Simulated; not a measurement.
# The vacancy V_Ga in Al3GaN4 (Pm) at charge 0, part 2 of 2

How does the lattice of Al3GaN4 (Pm) respond to V_Ga at charge 0, and which states lie at the filling edge? The model is a cell of 96 host atoms with 1 Ga taken out.

Plane-wave PAW DFT, PBEsol and r2SCAN; relaxation and single points of a defect supercell.

So far: Set-up; Relaxing the atoms, PBEsol.

## Step 3: Single point

Level of this step: plane-wave PAW DFT, PBEsol; single point of a neutral defect supercell on the structure relaxed with PBEsol.

The relaxed structure is kept and the sampling changed to a 2×2×2 shifted mesh. This run also reports how far each state near the gap is spread, and the spin density at the nuclei.

The sampling is now a 2×2×2 shifted mesh.

File q0_M3.point/input.yaml:

```yaml
crystal:
  checkpoint: "../q0_M3.relax.run"
  host: checkpoint
basis:
  ecutwfc: 420
  xc_grid: 2
hamiltonian:
  xc: pbesol
kpoints:
  mp_grid: { grid: [2, 2, 2], shift: [0.5, 0.5, 0.5] }
magnetization:
  spin_polarized: true
  initial_magnetization: 3
  spin_locking: { lock_magnetization: hard }
scf:
  occupations: { method: fermi_dirac, width: 0.01 }
  max_iter: 100
output:
  forces: true
  eigenvalues: true
  charged_corrections:
    epsilon: [4.99, 4.79, 4.8]
    static_epsilon: [9.98, 8.63, 8.67]
    defect_position: [0.74971, 0.666667, 0.333101]
  eigenstates: { localisation: true }
  populations: true
  efg: {}
checkpoint:
  read: "../q0_M3.relax.run"
  write: "../q0_M3.point.run"
  compress: false
  write_wavefunctions: false
  write_every: 100000
```

The run is started by

```console
dft run input.yaml --threads 4 --pin off --max-ram 14131MiB --backend cpu --events-out ev --progress --plain --runs-dir out
```

Numbers of over 12 decimals in the logs are rounded to 6 here.

The log of the run:

```text
[...]
crystal.checkpoint: the structure is that of <dir>, a `relax` run, at its step 5: its result, under pbesol at a charge of 0 e; 95 atoms read, 0 with a starting moment; crystal.structure_sha256 for this input is
[...]
Crystal: 95 atoms, lattice volume = 1026.364 Å³
Basis set: ecut = 420 eV, 20007 PW (Γ), exchange–correlation on 144×128×150 points (8 copies of the dense FFT grid, shifted against one another)
Bands: 342, of which v1, the nominal top of the filled ones, is band 246 counted from 1 (245 counted from 0)
Symmetry: 1 space group operations
[...]
k-points: 4 of 8 (time reversal used)
[...]
Stability of the state it starts from, as read at its close in the collinear treatment: not read negative (Ritz values of 1 − χ₀K, real part plus size of imaginary part, from 1.1 to 1.6, by its mixing steps under no symmetry); [...]
Starting moments: Σ|m| = 3 μB on 95 of 95 sites; this step starts from the density that it was given
[...]
iter 1 solved again at ethr=8.75e-7 eV; its pass at ethr=3.10e-3 eV (dr2=4.30e-3 eV) is discarded
[...]
SCF iter   7: F=-78337.322931 eV  HF=-78337.322931 eV  |F-HF|=4.07e-8  |Δ(HF+E_count)|=   6.22e-8  Δρ=1.36e-6 (↑8.87e-7 ↓1.36e-6)  dr2=5.64e-8  dr2_m=2.42e-9  M=3.000 μB ∫|m|=3.222 μB  ethr=2.04e-11  ⟨swp⟩=4.9  Hψ=9433  notcnv=0
SCF 1 converged in 7 iterations: F = -78337.322931 eV  dr2 = 5.64e-8
[...]
SCF converged after 7 iterations
[...]
Magnetization: 3.0000 μB (247.0000 up, 244.0000 down)
Absolute magnetization: 3.2277 μB (∫|ρ↑−ρ↓|, with the PAW one-centre terms)
[...]
Per-site moments (μB) at R_I (Å): [(7.1592883855318206e-6, 0.775637), (-0.000134172, 0.782233), (5.5191557387668505e-5, 0.781673), [... 92 left out ...]
Free energy (F): -78337.322931 eV
[...]
Internal energy: -78337.322931 eV  (E = F + TS)
E sigma→0 (E₀):  -78337.322931 eV
Fermi energy:    7.692457 (↑ 9.511961, ↓ 7.692287) eV
[...]
--- Forces (eV/Å), atoms counted from 1 ---
  atom   1  Al     0.00081710     0.00379292     0.00208621
  atom   2  Al    -0.00666125    -0.02041285     0.00186210
  [... 15 atoms left out ...]
  atom  18  Al     0.02713538     0.00660426    -0.00163695
  [... 18 atoms left out ...]
  atom  37  N     -0.00066179    -0.01295660    -0.00292292
  [... 28 atoms left out ...]
  atom  66  Al     0.00100950    -0.00185716     0.00249374
  [... 1 atom left out ...]
  atom  68  Ga    -0.01444788    -0.03000029    -0.01040719
  [... 2 atoms left out ...]
  atom  71  N      0.00777017     0.00479728    -0.00372765
  [... 10 atoms left out ...]
  atom  82  Al    -0.00485416    -0.00136613     0.00364369
  atom  83  Al     0.00288469    -0.00153208     0.00577637
  atom  84  N      0.00310685    -0.00734379    -0.00122812
  [... 1 atom left out ...]
  atom  86  N     -0.00680422     0.00841011    -0.00244007
  atom  87  N     -0.00405447    -0.01728108     0.00007094
  [... 8 atoms left out ...]
  max |Σ_I F_I| component: 1.60e-4 eV/Å
--- PAW observables at the nuclei: V_zz in 10²¹ V/m², potentials from the cell's mean, atoms counted from 1 ---
  [... 34 lines on atoms farther from the defect left out ...]
  atom  18  Al V_zz =    -0.791099   η = 0.3296   by run symmetry: allowed
            electrostatic potential = -1231.655795 V   contact ρ = 10040.145967 e/Å³   contact ρ_s (e/Å³): all electrons -0.107636, valence -0.106913
  [... 36 lines on atoms farther from the defect left out ...]
  atom  37  N  V_zz =    +1.568556   η = 0.0262   by run symmetry: allowed
[...]
atom  66  Al V_zz =    +1.115251   η = 0.5675   by run symmetry: allowed
[...]
atom  68  Ga V_zz =    -3.022023   η = 0.6521   by run symmetry: allowed
[...]
atom  71  N  V_zz =    +6.314346   η = 0.4736   by run symmetry: allowed
[...]
atom  82  Al V_zz =    +1.126932   η = 0.5613   by run symmetry: allowed
[...]
atom  83  Al V_zz =    +1.096830   η = 0.6001   by run symmetry: allowed
[...]
atom  84  N  V_zz =    +6.609307   η = 0.0195   by run symmetry: allowed
[...]
atom  86  N  V_zz =    +6.443342   η = 0.4645   by run symmetry: allowed
[...]
atom  87  N  V_zz =    +7.231411   η = 0.0485   by run symmetry: allowed
[...]
--- Band table (eV; the first three rows and the last of 8) ---
[...]
[... further k-points left out ...]
--- Löwdin populations: 95 sites ---
  site symbol       q [e]    m [muB]
     0     Al      1.9133    -0.0001
     1     Al      1.9117    -0.0025
  [... 15 atoms left out ...]
    17     Al      1.9149    -0.0102
  [... 18 atoms left out ...]
    36      N      5.9368     0.0241
  [... 28 atoms left out ...]
    65     Al      1.9108    -0.0130
  [... 1 atom left out ...]
    67     Ga     12.2770    -0.0157
  [... 2 atoms left out ...]
    70      N      5.7088     0.6446
  [... 10 atoms left out ...]
    81     Al      1.9108    -0.0130
    82     Al      1.9207    -0.0127
    83      N      5.7923     0.6137
  [... 1 atom left out ...]
    85      N      5.7037     0.6563
    86      N      5.7835     0.6401
  [... 8 atoms left out ...]
  spilling = 0.005639 (of n_electrons = 491.000000)
```

Wall time 5.4 min (4 threads of Arm Neoverse V2, shared host); peak memory 6.6 GiB.

Under PBEsol at a 2×2×2 shifted mesh the largest force component on this structure is 0.04 eV/Å.

From eigenstates.tsv, first k-point; energies on the run's zero. The participation number counts the atoms that a state is spread over, of 95; bands count from 0.

```csv
spin,band,energy (eV),occupation,participation,largest share on,share
down,238,7.006,1.00,45.8,N86,0.07
down,239,7.021,1.00,41.8,N63,0.05
down,240,7.072,1.00,53.4,N7,0.04
down,241,7.220,1.00,54.5,N7,0.04
down,242,7.223,1.00,53.4,N47,0.04
down,243,7.323,1.00,14.1,N71,0.14
down,244,8.066,0.00,7.5,N86,0.23
down,245,8.154,0.00,4.6,N84,0.35
down,246,8.323,0.00,4.9,N71,0.31
down,247,11.764,0.00,83.2,N31,0.02
down,248,12.229,0.00,83.7,Al58,0.02
up,241,7.021,1.00,52.6,N23,0.04
up,242,7.053,1.00,30.4,N87,0.09
up,243,7.100,1.00,37.5,N84,0.10
up,244,7.148,1.00,27.7,N86,0.12
up,245,7.252,1.00,46.7,N87,0.06
up,246,7.283,1.00,25.8,N71,0.14
up,247,11.731,0.00,83.8,N31,0.02
up,248,12.211,0.00,84.2,Al58,0.02
up,249,12.489,0.00,82.1,Ga76,0.02
up,250,12.627,0.00,90.9,Al27,0.02
up,251,12.736,0.00,78.0,Ga44,0.03
```

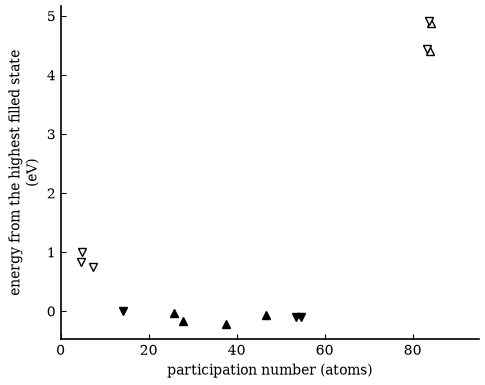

States next to the filling edge at the first k-point: energy against spread. Filled marks are occupied, open marks empty; triangles up and down are the spins.

Under PBEsol at the first k-point of a 2×2×2 shifted mesh, the highest filled state is spin down, spread over 14 of 95 atoms, and the lowest empty one, 0.74 eV above it, is spin down, spread over 7 of 95 atoms.

Valence electrons by atom (Löwdin), nearest atoms first, with the excess over far atoms of the same element, which can also hold differences between inequivalent host sites (the log counts sites from 0):

```csv
atom,distance from the centre (Å),electrons,excess
N71,2.08,5.709,-0.223
N86,2.08,5.704,-0.228
N84,2.11,5.792,-0.140
N87,2.12,5.783,-0.148
Al83,3.09,1.921,0.007
Al82,3.09,1.911,-0.003
Al66,3.09,1.911,-0.003
N37,3.11,5.937,0.005
```

The largest moments in the atoms' spheres: N86 0.44, N71 0.43, N87 0.43, N84 0.41, N55 0.08, N64 0.04 μB.

Isotropic hyperfine couplings from the contact spin densities (Fermi contact term with core polarisation, no dipolar part), the largest:

```csv
atom,isotope,distance from the centre (Å),contact spin density (e/Å³),A (MHz)
Ga52,69Ga,3.12,-0.528,-28.0
Ga68,69Ga,3.12,-0.522,-27.7
N71,14N,2.08,0.466,7.4
N86,14N,2.08,0.462,7.4
Al81,27Al,3.13,-0.126,-7.2
Al65,27Al,3.13,-0.125,-7.2
Al82,27Al,3.09,-0.120,-6.9
Al66,27Al,3.09,-0.120,-6.9
Al88,27Al,3.14,-0.117,-6.7
Al83,27Al,3.09,-0.116,-6.7
```

## Step 4: Levels and charges at this geometry, r2SCAN

r2SCAN on the same structure is run to see how far the result rests on the functional, though not on the errors that semilocal functionals share; the sampling changes too, to one point at (¼, ¼, ¼), so differences hold both changes. This run also reports how far each state near the gap is spread, and the spin density at the nuclei.

The sampling is now one point at (¼, ¼, ¼).

q0_M3.r2scan/input.yaml, as its differences from q0_M3.point/input.yaml of step 3:

```diff
@@ -4,8 +4,8 @@
 basis:
-  ecutwfc: 420
+  ecutwfc: 500
   xc_grid: 2
 hamiltonian:
-  xc: pbesol
+  xc: r2scan
 kpoints:
-  mp_grid: { grid: [2, 2, 2], shift: [0.5, 0.5, 0.5] }
+  mp_grid: { grid: [1, 1, 1], shift: [0.25, 0.25, 0.25] }
 magnetization:
@@ -28,4 +28,3 @@
 checkpoint:
-  read: "../q0_M3.relax.run"
-  write: "../q0_M3.point.run"
+  write: "../q0_M3.r2scan.run"
   compress: false
```

The log of the run:

```text
[...]
Warning: This run holds its total moment fixed (magnetization.spin_locking.lock_magnetization: hard) and mixes its density by anderson or broyden (scf.mixing.algorithm, typed or taken by auto). [...]
[...]
Crystal: 95 atoms, lattice volume = 1026.364 Å³
Basis set: ecut = 500 eV, 25977 PW (Γ), exchange–correlation on 150×144×160 points (8 copies of the dense FFT grid, shifted against one another)
Bands: 342, of which v1, the nominal top of the filled ones, is band 246 counted from 1 (245 counted from 0)
Symmetry: 1 space group operations
[...]
k-points: 1
[...]
Starting moments: Σ|m| = 3 μB on 4 of 95 sites
[...]
atom  86  N  V_zz =    +7.555938   η = 0.3856   by run symmetry: allowed
[...]
atom  87  N  V_zz =    +8.170466   η = 0.0429   by run symmetry: allowed
[...]
--- Band table (eV) ---
[...]
--- Löwdin populations: 95 sites ---
  site symbol       q [e]    m [muB]
     0     Al      1.8405    -0.0001
     1     Al      1.8395    -0.0031
  [... 15 atoms left out ...]
    17     Al      1.8411    -0.0153
  [... 18 atoms left out ...]
    36      N      6.0077     0.0168
  [... 28 atoms left out ...]
    65     Al      1.8377    -0.0182
  [... 1 atom left out ...]
    67     Ga     12.1987    -0.0243
  [... 2 atoms left out ...]
    70      N      5.7528     0.7015
  [... 10 atoms left out ...]
    81     Al      1.8386    -0.0188
    82     Al      1.8472    -0.0184
    83      N      5.8430     0.6548
  [... 1 atom left out ...]
    85      N      5.7390     0.7326
    86      N      5.8206     0.7081
  [... 8 atoms left out ...]
  spilling = 0.006114 (of n_electrons = 491.000000)
[key lines of the parts left out:]
SCF converged after 17 iterations
Magnetization: 3.0000 μB (247.0000 up, 244.0000 down)
Free energy (F): -79743.935925 eV
Fermi energy:    8.029135 (↑ 9.656890, ↓ 8.029135) eV
```

Wall time 2.9 min (4 threads); peak memory 4.6 GiB.

Under r2SCAN at one point at (¼, ¼, ¼) the largest force component on this structure is 0.15 eV/Å, so it isn't at rest in these settings.

Under r2SCAN at one point at (¼, ¼, ¼), the highest filled state is spin down, spread over 10 of 95 atoms, and the lowest empty one, 0.96 eV above it, is spin down, spread over 7 of 95 atoms.

The largest moments in the atoms' spheres: N86 0.50, N71 0.48, N87 0.48, N84 0.45, N55 0.07, N64 0.03 μB.

Isotropic hyperfine couplings from the contact spin densities (Fermi contact term with core polarisation, no dipolar part), the largest:

```csv
atom,isotope,distance from the centre (Å),contact spin density (e/Å³),A (MHz)
Ga52,69Ga,3.12,-0.625,-33.2
Ga68,69Ga,3.12,-0.622,-33.0
N86,14N,2.08,0.922,14.7
N71,14N,2.08,0.911,14.5
N87,14N,2.12,0.810,12.9
```

## Step 5: Outcome

```json
{
 "charge": "0",
 "total moment": "3.00 μB, locked in the input",
 "energy gained in the first finished relaxation of this state as set up": "2.47 eV, from the randomly displaced start",
 "largest displacement from the ideal sites (PBEsol)": "0.17 Å",
 "atoms nearest to the centre (PBEsol)": "N 2.08, N 2.08, N 2.11, N 2.12, Al 3.09, Al 3.09, Al 3.09, N 3.11, Al 3.12, Ga 3.12, Al 3.12, Ga 3.12, Al 3.13, Al 3.13 Å",
 "highest filled state at the first k-point (PBEsol, 2×2×2 shifted mesh)": "spin down, spread over 14 of 95 atoms",
 "lowest empty state at the first k-point (PBEsol, 2×2×2 shifted mesh)": "0.74 eV above it, spin down, spread over 7 of 95 atoms",
 "largest moment in an atom's sphere (PBEsol, 2×2×2 shifted mesh)": "0.44 μB on N86; 3 others come within a tenth of that",
 "largest contact hyperfine coupling (PBEsol, 2×2×2 shifted mesh)": "-28 MHz (69Ga, Ga52)",
 "highest filled state at the first k-point (r2SCAN, one point at (¼, ¼, ¼))": "spin down, spread over 10 of 95 atoms",
 "lowest empty state at the first k-point (r2SCAN, one point at (¼, ¼, ¼))": "0.96 eV above it, spin down, spread over 7 of 95 atoms",
 "largest moment in an atom's sphere (r2SCAN, one point at (¼, ¼, ¼))": "0.50 μB on N86; 2 others come within a tenth of that",
 "largest contact hyperfine coupling (r2SCAN, one point at (¼, ¼, ¼))": "-33 MHz (69Ga, Ga52)"
}
```

At charge 0 the cell relaxes by 2.47 eV from its start (a figure that depends in part on that start) in its first finished relaxation; after the last one (PBEsol) atoms stand up to 0.17 Å from the ideal sites; at the first k-point (PBEsol, 2×2×2 shifted mesh) the highest filled state is spread over 14 of 95 atoms and the lowest empty one lies 0.74 eV above it. place-levels (PBEsol) holds charge 0 at 3 μB (lowest) and 1 μB (0.15 eV over the lowest), and puts (+1/0) at -0.14 eV and (0/−1) at 0.92 eV above the valence top, with a gap of 3.48 eV. The energy fell by 2.466 eV from the randomly displaced start; against the sites as typed, N87 ends farthest off, by 0.17 Å, once the mean shift is taken out. Limits (PBEsol results): PBEsol makes the gap too small and tends to spread out bound carriers.

[Logs are printed without paths, hosts, clocks, repeated set-up lines and the standing remarks that a program may print on its own settings, such as how far it seeks lower states.]

[Hosts, paths, dates, database ids (printed as entryN), source tags and the programs' standing remarks are cut or masked in the printed files.]

[A defect's name tells the site on which it was built; relaxed atoms can leave that site.]

[For some hosts the program warned that the k-mesh of the response run may be too coarse for force constants and the static dielectric constant; such warnings are not shown here.]
